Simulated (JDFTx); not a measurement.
System: Si, space group Fd-3m (No. 227).

The given structure:
```yaml
crystal:
  lattice:
    - [0.00000, 2.69691, 2.69691]
    - [2.69691, 0.00000, 2.69691]
    - [2.69691, 2.69691, 0.00000]
  atoms:
    - { symbol: Si, position: [0.50000, 0.50000, 0.50000] }
    - { symbol: Si, position: [0.75000, 0.75000, 0.75000] }
```

Method: plane-wave DFT, no spin polarisation; elastic constants in Voigt order on the axes of the given cell (JDFTx 1.7.0 (patched build)). Level: LDA.

```tsv
setting	value
k mesh	8×8×8
occupations	Fermi–Dirac
smearing width	0.05 eV
potentials	PseudoDojo SR LDA 0.4.1 standard
wave cutoff	435.4 eV
density cutoff	3483 eV
```

Describe the result: the Young's modulus as a surface whose radius and colour give its value in each direction.

Over all directions E runs from 125 to 181 GPa, a ratio of 1.45. E is 125 GPa along x, y and z alike, and 181 GPa along the body diagonal x + y + z. The Hill averages are K = 96 GPa and G = 64 GPa; K/G = 1.51.

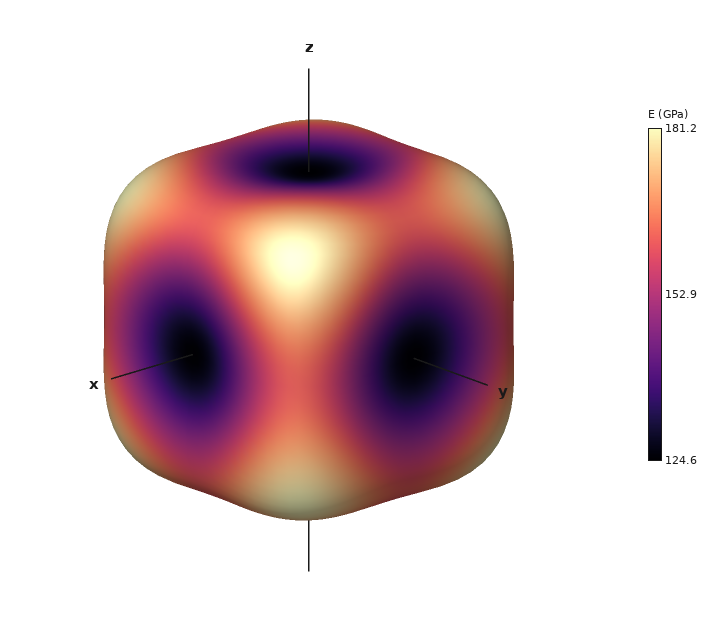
